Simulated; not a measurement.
**Glassy CaAl2SiO6 (120 atoms): cost and accuracy of settings**

Aim: see how far forces, energy, pressure and gap of glassy CaAl2SiO6 (120 atoms) move when the settings change, and what each change costs. A setting counts as converged where the r.m.s. difference of forces stays under 1 % of the r.m.s. force.

Main program and level: unnamed code; Kohn-Sham DFT, PBE, PAW (set soft_2), plane waves.

**What experiment says.** A Ca0.33Al0.67Si0.33O2 glass plate was measured by high-energy x-ray diffraction at 20 K and the Si-O distance was fitted in the PDF (“Polyhedral units and network connectivity in calcium aluminosilicate glasses from high-energy x-ray diffraction”, 2000, arxiv:cond-mat/0007490): nearest Si–O distance 1.6 Å; nearest Al–O distance 1.75 Å; number of O about Al 3.95; nearest Ca–O distance 2.34 Å; number of O about Ca 5.3.

### 1. Set-up

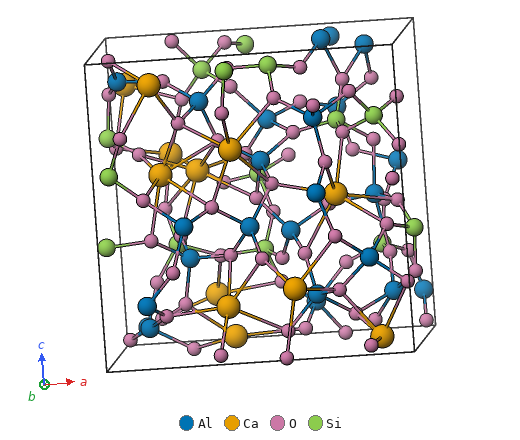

The cell as given, slightly off an axis (aluminium blue, calcium orange, oxygen pink, silicon green). Bonds to atoms that aren't drawn are left out. Some periodic images of atoms are drawn too.

The cell holds 120 atoms: 24 Al, 12 Ca, 72 O and 12 Si. Its edges and angles: a = 11.248 Å, b = 11.248 Å, c = 11.248 Å, α = 90.0°, β = 90.0°, γ = 90.0°. 120 atoms (24 Al, 12 Ca, 72 O, 12 Si) placed at random at 2.9 g/cm³, melted at 4500 K for 20 ps at fixed volume with the Morse and Coulomb pair potential with partial charges (Pedone, Malavasi, Menziani, Cormack and Segre, J. Phys. Chem. B 110, 11780 (2006)). Quenched from 4500 K to 300 K at 20 K/ps and fixed volume, held 20 ps at zero pressure.

Limits known from the start: The quench rate of 20 K/ps far exceeds what a furnace or splat quench reaches, so expect more defects and frozen-in strain than in a real sample. The network of bonds at the start is that of the classical potential that made the cell, and needn't be the one that DFT or experiment would give. Only the Γ point is sampled, in a cell whose shortest periodic width is 11 Å.

### 2. Plane-wave single point

This run is the reference for what follows, at a cutoff of 420 eV.

The input, input.yaml:

```yaml
crystal:
  lattice:
    - [11.24782, 0.0, 0.0]
    - [0.0, 11.24782, 0.0]
    - [0.0, 0.0, 11.24782]
  atoms:
    - { symbol: Al, position: [0.52514, 0.70291, 0.72726] }
    - { symbol: Al, position: [0.72908, 0.96114, 0.96148] }
    - { symbol: Al, position: [0.47548, 0.2837, 0.41708] }
    - { symbol: Al, position: [0.33028, 0.40784, 0.82371] }
    - { symbol: Al, position: [0.27521, 0.10094, 0.44572] }
    - { symbol: Al, position: [0.06492, 0.48697, 0.89818] }
    - { symbol: Al, position: [0.9747, 0.94059, 0.12287] }
    - { symbol: Al, position: [0.63957, 0.73753, 0.12526] }
    - { symbol: Al, position: [0.7168, 0.02872, 0.53308] }
    - { symbol: Al, position: [0.92675, 0.86426, 0.55433] }
    - { symbol: Al, position: [0.58928, 0.52677, 0.37713] }
    - { symbol: Al, position: [0.12229, 0.37261, 0.10266] }
    - { symbol: Al, position: [0.86373, 0.59384, 0.47252] }
    - { symbol: Al, position: [0.67589, 0.3111, 0.18274] }
    - { symbol: Al, position: [0.51139, 0.47125, 0.6142] }
    - { symbol: Al, position: [0.85518, 0.72788, 0.9474] }
    - { symbol: Al, position: [0.86799, 0.1158, 0.30714] }
    - { symbol: Al, position: [0.09288, 0.68616, 0.08117] }
    - { symbol: Al, position: [0.73105, 0.52885, 0.99] }
    - { symbol: Al, position: [0.74108, 0.87222, 0.7401] }
    - { symbol: Al, position: [0.26373, 0.4458, 0.31433] }
    - { symbol: Al, position: [0.13794, 0.11031, 0.19559] }
    - { symbol: Al, position: [0.90938, 0.51369, 0.16138] }
    - { symbol: Al, position: [0.71471, 0.15144, 0.76909] }
    - { symbol: Ca, position: [0.19312, 0.3604, 0.5972] }
    - { symbol: Ca, position: [0.43823, 0.1737, 0.68017] }
    - { symbol: Ca, position: [0.75828, 0.32463, 0.50203] }
    - { symbol: Ca, position: [0.62686, 0.0205, 0.22809] }
    - { symbol: Ca, position: [0.0582, 0.88776, 0.85398] }
    - { symbol: Ca, position: [0.30908, 0.91223, 0.15516] }
    - { symbol: Ca, position: [0.39187, 0.23006, 0.16709] }
    - { symbol: Ca, position: [0.19011, 0.90228, 0.61922] }
    - { symbol: Ca, position: [0.88288, 0.22386, 0.03885] }
    - { symbol: Ca, position: [0.29332, 0.63404, 0.58182] }
    - { symbol: Ca, position: [0.38561, 0.54644, 0.04442] }
    - { symbol: Ca, position: [0.19169, 0.15343, 0.90788] }
    - { symbol: O, position: [0.37846, 0.46476, 0.68847] }
    - { symbol: O, position: [0.98588, 0.11269, 0.22109] }
    - { symbol: O, position: [0.58479, 0.01386, 0.00606] }
    - { symbol: O, position: [0.11871, 0.99306, 0.08022] }
    - { symbol: O, position: [0.86136, 0.01007, 0.02945] }
    - { symbol: O, position: [0.55257, 0.33584, 0.54783] }
    - { symbol: O, position: [0.83526, 0.61361, 0.06292] }
    - { symbol: O, position: [0.8984, 0.61659, 0.27936] }
    - { symbol: O, position: [0.98021, 0.24611, 0.6549] }
    - { symbol: O, position: [0.78938, 0.40741, 0.10382] }
    - { symbol: O, position: [0.92237, 0.2471, 0.39995] }
    - { symbol: O, position: [0.26843, 0.27689, 0.76801] }
    - { symbol: O, position: [0.43187, 0.3743, 0.92785] }
    - { symbol: O, position: [0.51743, 0.16113, 0.32154] }
    - { symbol: O, position: [0.39413, 0.86388, 0.97155] }
    - { symbol: O, position: [0.58732, 0.2234, 0.83394] }
    - { symbol: O, position: [0.4312, 0.01713, 0.81219] }
    - { symbol: O, position: [0.74268, 0.78011, 0.24175] }
    - { symbol: O, position: [0.76768, 0.03515, 0.38876] }
    - { symbol: O, position: [0.71701, 0.56225, 0.4527] }
    - { symbol: O, position: [0.2366, 0.46788, 0.16539] }
    - { symbol: O, position: [0.99333, 0.39583, 0.23006] }
    - { symbol: O, position: [0.13047, 0.7197, 0.22032] }
    - { symbol: O, position: [0.51385, 0.84328, 0.41516] }
    - { symbol: O, position: [0.8627, 0.83032, 0.82916] }
    - { symbol: O, position: [0.78883, 0.40482, 0.69415] }
    - { symbol: O, position: [0.61643, 0.56813, 0.69062] }
    - { symbol: O, position: [0.23266, 0.06332, 0.30131] }
    - { symbol: O, position: [0.83169, 0.23273, 0.83926] }
    - { symbol: O, position: [0.87106, 0.61811, 0.64698] }
    - { symbol: O, position: [0.23548, 0.70726, 0.99934] }
    - { symbol: O, position: [0.21356, 0.47287, 0.89078] }
    - { symbol: O, position: [0.72077, 0.81865, 0.01009] }
    - { symbol: O, position: [0.93864, 0.88255, 0.25797] }
    - { symbol: O, position: [0.60892, 0.60521, 0.05039] }
    - { symbol: O, position: [0.54712, 0.6374, 0.28103] }
    - { symbol: O, position: [0.48355, 0.55418, 0.48711] }
    - { symbol: O, position: [0.24542, 0.81976, 0.80077] }
    - { symbol: O, position: [0.72874, 0.01176, 0.8182] }
    - { symbol: O, position: [0.44126, 0.78178, 0.61511] }
    - { symbol: O, position: [0.7585, 0.1847, 0.20224] }
    - { symbol: O, position: [0.52535, 0.8324, 0.18837] }
    [... 36 atom lines left out ...]
    - { symbol: Si, position: [0.04367, 0.11664, 0.62211] }
    - { symbol: Si, position: [0.56841, 0.32232, 0.93386] }
    - { symbol: Si, position: [0.8645, 0.7685, 0.29527] }
    - { symbol: Si, position: [0.76061, 0.5486, 0.72404] }
    - { symbol: Si, position: [0.3216, 0.76215, 0.89683] }
    - { symbol: Si, position: [0.4836, 0.76196, 0.30334] }
kpoints:
  mp_grid: { grid: [1, 1, 1] }
hamiltonian:
  xc: pbe
scf:
  occupations: { method: fixed }
output:
  forces: true
  stress: true
  populations: true
  dos:
    method: { smearing: { sigma: 0.15 } }
    de: 0.1
    projected: { site_lists: { Al: [Al], Ca: [Ca], O: [O], Si: [Si] } }
  eigenvalues: true
  write_density: true
  write_potential: true
  volumetric_format: npy
```

Command:

```bash
dft run input.yaml --threads 8 --pin off --max-ram 15872MiB --backend cpu --events-out ev --progress --plain --runs-dir out
```

Numbers of over 12 decimals in the logs are rounded to 6 here.

The log of the run:

```text
Engine: dft, x86_64-unknown-linux-gnu
Pseudopotentials: kind: paw
Pseudopotential: Al, paw, valence charge 3, recommended cutoff 420 eV (normal), Al.paw
Pseudopotential: Ca, paw, valence charge 10, recommended cutoff 420 eV (normal), Ca.paw
Pseudopotential: O, paw, valence charge 6, recommended cutoff 420 eV (normal), O.paw
Pseudopotential: Si, paw, valence charge 4, recommended cutoff 420 eV (normal), Si.paw
[... 5 lines on functional and potentials left out ...]
Crystal: 120 atoms, lattice volume = 1423.001 Å³
Basis set: ecut = 420 eV, 27825 PW (Γ), exchange–correlation on 160×160×160 points (8 copies of the dense FFT grid, shifted against one another)
Bands: 456, of which v1, the nominal top of the filled ones, is band 336 counted from 1 (335 counted from 0)
Symmetry: 1 space group operations
Space group: P1 (ITA 1), of the structure as read, at distance tolerance 1.1e-4 Å
k-points: 1
[... 9 lines on functional and potentials left out ...]
Initial density: superposition of atomic densities (neutral atoms: chi_scale 0, normalization atom), corrected by the library's trained network
Initial wavefunctions: pseudopotential atomic-orbital guess
Functional: x = pbe(κ = 0.804, μ = 0.219515), c = pbe(β = 0.066725)
SCF iter   1: F=—  HF=-83343.542766 eV  |F-HF|=—  |Δ(HF+E_count)|=         —  Δρ=2.35e-3  dr2=1.26e-1  ethr=1.77e-3  ⟨swp⟩=6.0  Hψ=1618  notcnv=0  defer=118
preconditioner: auto → Resta (q_TF=auto, 2.408 Å⁻¹)  ε∞=3.5  [insulator: Δε(μ)=3.502 eV  Ē_g=15.953 eV  n_scr=340 (ndim 8)  ℏωp=25.1 eV  f_vac=0.039  ε∞_Penn≈3.5]
SCF iter   2: F=—  HF=-83343.555716 eV  |F-HF|=—  |Δ(HF+E_count)|=   1.29e-2  Δρ=1.22e-3  dr2=2.89e-2  ethr=1.88e-5  ⟨swp⟩=2.0  Hψ=851  notcnv=0  defer=118
SCF iter   3: F=—  HF=-83343.556489 eV  |F-HF|=—  |Δ(HF+E_count)|=   7.74e-4  Δρ=5.40e-4  dr2=7.07e-3  ethr=4.31e-6  ⟨swp⟩=3.0  Hψ=564  notcnv=0  defer=118
SCF iter   4: F=—  HF=-83343.555981 eV  |F-HF|=—  |Δ(HF+E_count)|=   5.08e-4  Δρ=1.88e-4  dr2=5.12e-4  ethr=1.05e-6  ⟨swp⟩=3.0  Hψ=564  notcnv=0  defer=118
SCF iter   5: F=—  HF=-83343.556013 eV  |F-HF|=—  |Δ(HF+E_count)|=   3.20e-5  Δρ=9.64e-5  dr2=1.17e-4  ethr=7.63e-8  ⟨swp⟩=2.0  Hψ=577  notcnv=0  defer=118
SCF iter   6: F=—  HF=-83343.556027 eV  |F-HF|=—  |Δ(HF+E_count)|=   1.37e-5  Δρ=4.33e-5  dr2=2.27e-5  ethr=1.75e-8  ⟨swp⟩=2.0  Hψ=577  notcnv=0  defer=118
SCF iter   7: F=—  HF=-83343.553344 eV  |F-HF|=—  |Δ(HF+E_count)|=   2.68e-3  Δρ=1.34e-5  dr2=2.27e-6  ethr=3.38e-9  ⟨swp⟩=2.0  Hψ=783  notcnv=0  defer=117
SCF iter   8: F=—  HF=-83343.553345 eV  |F-HF|=—  |Δ(HF+E_count)|=   1.79e-6  Δρ=9.54e-6  dr2=1.06e-6  ethr=3.38e-10  ⟨swp⟩=2.0  Hψ=612  notcnv=0  defer=117
SCF iter   9: F=-83343.553345 eV  HF=-83343.553345 eV  |F-HF|=1.72e-8  |Δ(HF+E_count)|=   2.19e-8  Δρ=2.07e-6  dr2=5.85e-8  ethr=1.49e-11  ⟨swp⟩=21.0  Hψ=4901  notcnv=0
SCF 1 converged in 9 iterations: F = -83343.553345 eV  dr2 = 5.85e-8
  greatest PAW one-centre occupation: 0.995 electrons in one spin orbital (limit 2), on the Ca atom at site 32 (counted from 0), in its partial waves of l = 0
SCF converged after 9 iterations
Free energy (F): -83343.553345 eV
Harris-Foulkes:  -83343.553345 eV  (|F-HF|=1.72e-8)
Internal energy: -83343.553345 eV  (E = F + TS)
E sigma→0 (E₀):  -83343.553345 eV
Fermi energy:    5.924998 eV
--- Per-component energies (eV) ---
  E_band       = -2482.158698
  E_kinetic    = 17394.906824
  E_local      = -38399.122181  (includes V_loc(G=0)·N_el)
  E_nonlocal   = 4764.145616
  E_hartree    = 13761.979542
  E_xc         = -8682.725025
  E_vxc        = -10229.783913  (∫ρ·V_xc dr)
  E_paw        = -39117.663949  (= ΣΔE_a)
  E_vpaw       = -3536.434832  (= ΣTr[D̂ρ^β])
  E_aug_tail   = 0.182481  (compensation charges beyond the density's cutoff)
  E_ewald      = -33065.256653
  E_smearing   = -0.000000  (= −TS)
  E_closure    = 0.000000  (closes the sum)
  Σ components = -83343.553345   (vs F -83343.553345, Δ=0.00e0)
--- Forces (eV/Å), atoms counted from 1 ---
  atom   1  Al    -1.79710081    -0.32324015     0.42645224
  atom   2  Al     0.04955006     0.05313067     1.37852381
  atom   3  Al     1.09887071     0.22869130    -1.79497499
  atom   4  Al    -1.77180672    -0.71464340    -1.33711902
  atom   5  Al    -0.13452443     0.30999702    -0.44715816
  atom   6  Al    -0.50008630     0.55566035     0.81025377
  atom   7  Al    -0.81633177     0.33076843    -2.00095540
  atom   8  Al     1.61866953    -0.26207321    -0.52635216
  atom   9  Al    -0.77858068    -0.94596257     0.41808693
  atom  10  Al    -0.42367514    -0.68438188    -0.40536444
  atom  11  Al     0.40657232    -0.43443622    -0.12838798
  atom  12  Al     0.30791602     1.62663452     2.17277802
  atom  13  Al    -0.41643582     0.55054767    -1.86627116
  atom  14  Al     1.52549171     2.27535209     1.16840722
[...]
atom 119  Si     1.03368386     0.12179988     1.45047489
  atom 120  Si    -0.18477734    -0.96591275     0.96032047
  max |Σ_I F_I| component: 1.09e-4 eV/Å
--- Stress (GPa, compression-positive) ---
        9.269404       2.274525       0.902276
        2.274516       7.803173      -0.852653
        0.902266      -0.852650       9.532338
  P = ⅓ Tr σ = 8.8683 GPa (88.683 kbar)
--- Band table (eV) ---
  k-point 0: bands = ["-33.6218", "-33.4839", "-33.4829", "-33.4361", [... 440 levels ...], "14.9775", "15.0061", "15.0274", "15.0975", "15.1601", "15.1907", "15.2405", "15.2715", "15.2772", "15.3502", "15.3752", "15.4147"]
--- Löwdin populations: 120 sites ---
  site symbol       q [e]
     0     Al      1.6439
     1     Al      1.7004
     2     Al      1.8181
[...]
119     Si      2.2915
  spilling = 0.011914 (of n_electrons = 672.000000)
```

Wall time 14 s (8 threads of Intel Xeon Platinum 8259CL at 2.50GHz (Skylake/Cascade Lake), shared host); peak memory 2.2 GiB.

Numbers from this run:

- free energy: -83343.5533 eV
- free energy per atom: -694.5296 eV/atom
- SCF cycles: 9
- pressure: 8.868 GPa
- r.m.s. force component: 1.249 eV/Å
- longest force: 7.813 eV/Å
- Fermi energy: 5.925 eV
- gap (highest filled to lowest empty level): 3.454 eV
- spilling of the projection: 0.01191

The r.m.s. force component of 1.2 eV/Å and the pressure of 8.9 GPa set the scale for the differences below.

### 3. Functional PBEsol

PBEsol restores the gradient expansion of exchange for slowly varying densities and usually gives shorter bonds in solids than PBE.

This step: Kohn-Sham DFT, PBEsol, PAW (set soft_2), plane waves.

input.yaml, the sections that differ from step 2:

```yaml
hamiltonian:
  xc: pbesol
output:
  forces: true
  stress: true
  populations: true
  dos:
    method: { smearing: { sigma: 0.08 } }
    de: 0.1
    projected: { site_lists: { Al: [Al], Ca: [Ca], O: [O], Si: [Si] } }
  eigenvalues: true
# crystal, kpoints, scf: as in step 2
```

The log of the run:

```text
[...]
Crystal: 120 atoms, lattice volume = 1423.001 Å³
Basis set: ecut = 420 eV, 27825 PW (Γ), exchange–correlation on 160×160×160 points (8 copies of the dense FFT grid, shifted against one another)
Bands: 456, of which v1, the nominal top of the filled ones, is band 336 counted from 1 (335 counted from 0)
Symmetry: 1 space group operations
[...]
k-points: 1
[...]
SCF iter   1: F=—  HF=-82111.811161 eV  |F-HF|=—  |Δ(HF+E_count)|=         —  Δρ=1.27e-2  dr2=1.91e0  ethr=1.77e-3  ⟨swp⟩=6.0  Hψ=1618  notcnv=0  defer=118
[...]
SCF iter   9: F=—  HF=-82111.295378 eV  |F-HF|=—  |Δ(HF+E_count)|=   4.50e-7  Δρ=4.07e-6  dr2=2.16e-7  ethr=2.61e-10  ⟨swp⟩=2.0  Hψ=616  notcnv=0  defer=116
SCF iter  10: F=-82111.295378 eV  HF=-82111.295378 eV  |F-HF|=2.03e-8  |Δ(HF+E_count)|=   1.06e-7  Δρ=1.39e-6  dr2=3.05e-8  ethr=1.49e-11  ⟨swp⟩=19.0  Hψ=3285  notcnv=0
SCF 1 converged in 10 iterations: F = -82111.295378 eV  dr2 = 3.05e-8
[...]
SCF converged after 10 iterations
Free energy (F): -82111.295378 eV
[...]
Internal energy: -82111.295378 eV  (E = F + TS)
E sigma→0 (E₀):  -82111.295378 eV
Fermi energy:    5.787183 eV
[...]
Σ components = -82111.295378   (vs F -82111.295378, Δ=0.00e0)
--- Forces (eV/Å), atoms counted from 1 ---
  atom   1  Al    -1.79405546    -0.33233529     0.41338879
  atom   2  Al     0.05685077     0.03349386     1.35161379
  atom   3  Al     1.08068173     0.24327440    -1.78102662
  atom   4  Al    -1.75899013    -0.71694531    -1.32717544
[...]
atom 120  Si    -0.18787198    -0.94183893     0.94651988
  max |Σ_I F_I| component: 8.72e-5 eV/Å
--- Stress (GPa, compression-positive) ---
        5.536683       2.232478       0.910792
        2.232472       4.070481      -0.808379
        0.910783      -0.808377       5.755917
  P = ⅓ Tr σ = 5.1210 GPa (51.210 kbar)
--- Band table (eV) ---
[...]
--- Löwdin populations: 120 sites ---
  site symbol       q [e]
     0     Al      1.6713
     1     Al      1.7283
     2     Al      1.8457
[...]
119     Si      2.3171
  spilling = 0.012205 (of n_electrons = 672.000000)
```

It took 13 s on 8 threads; peak memory 2.2 GiB.

Forces differ from the reference by 35 meV/Å r.m.s., 2.8 % of their size; the pressure by -3.7 GPa and the gap by -0.11 eV.

### 4. Cutoff 500 eV

The basis is enlarged, to see how much basis error the reference still holds. It goes from 420 to 500 eV.

This step: Kohn-Sham DFT, PBE, PAW (set soft_2), plane waves.

Edit input.yaml of step 3 so:

```diff
@@ -10,3 +10,3 @@
 hamiltonian:
-  xc: pbesol
+  xc: pbe
 scf:
@@ -22 +22,3 @@
   eigenvalues: true
+basis:
+  ecutwfc: "500 eV"
```

The log of the run:

```text
[...]
Crystal: 120 atoms, lattice volume = 1423.001 Å³
Basis set: ecut = 500 eV, 36137 PW (Γ), exchange–correlation on 180×180×180 points (8 copies of the dense FFT grid, shifted against one another)
Bands: 456, of which v1, the nominal top of the filled ones, is band 336 counted from 1 (335 counted from 0)
Symmetry: 1 space group operations
[...]
k-points: 1
[...]
SCF iter   1: F=—  HF=-83343.903666 eV  |F-HF|=—  |Δ(HF+E_count)|=         —  Δρ=2.56e-3  dr2=1.29e-1  ethr=1.77e-3  ⟨swp⟩=6.0  Hψ=1618  notcnv=0  defer=118
[...]
SCF iter   8: F=—  HF=-83343.917839 eV  |F-HF|=—  |Δ(HF+E_count)|=   1.76e-6  Δρ=1.02e-5  dr2=1.24e-6  ethr=3.32e-10  ⟨swp⟩=2.0  Hψ=594  notcnv=0  defer=117
SCF iter   9: F=-83343.917839 eV  HF=-83343.917839 eV  |F-HF|=2.19e-8  |Δ(HF+E_count)|=   3.25e-9  Δρ=1.98e-6  dr2=5.81e-8  ethr=1.49e-11  ⟨swp⟩=18.0  Hψ=3561  notcnv=0
SCF 1 converged in 9 iterations: F = -83343.917839 eV  dr2 = 5.81e-8
[...]
SCF converged after 9 iterations
Free energy (F): -83343.917839 eV
[...]
Internal energy: -83343.917839 eV  (E = F + TS)
E sigma→0 (E₀):  -83343.917839 eV
Fermi energy:    5.925200 eV
[...]
Σ components = -83343.917839   (vs F -83343.917839, Δ=0.00e0)
--- Forces (eV/Å), atoms counted from 1 ---
  atom   1  Al    -1.79805879    -0.32468885     0.42595247
  atom   2  Al     0.04957455     0.05343438     1.37849365
  atom   3  Al     1.09995416     0.22916218    -1.79533921
  atom   4  Al    -1.77157671    -0.71442983    -1.33727098
[...]
atom 120  Si    -0.18469729    -0.96624812     0.96059123
  max |Σ_I F_I| component: 1.17e-4 eV/Å
--- Stress (GPa, compression-positive) ---
        9.282390       2.274709       0.902683
        2.274699       7.815855      -0.851865
        0.902673      -0.851863       9.545280
  P = ⅓ Tr σ = 8.8812 GPa (88.812 kbar)
--- Band table (eV) ---
[...]
--- Löwdin populations: 120 sites ---
  site symbol       q [e]
     0     Al      1.6449
     1     Al      1.7014
     2     Al      1.8192
[...]
119     Si      2.2924
  spilling = 0.011972 (of n_electrons = 672.000000)
```

The job ended after 16 s (8 threads; peak memory 2.8 GiB; 1.8 min of CPU time).

Forces differ from the reference by 0.66 meV/Å r.m.s., 0.052 % of their size, well within a tolerance of 1 %; the energy by -3.0 meV/atom.

(Part 1 of 4 ends here.)

[Logs are printed without paths, hosts, clocks, repeated set-up lines and the standing remarks that a program may print on its own settings, such as how far it seeks lower states.]

[Hosts, paths, dates, database ids (printed as entryN), source tags and the programs' standing remarks are cut or masked in the printed files.]
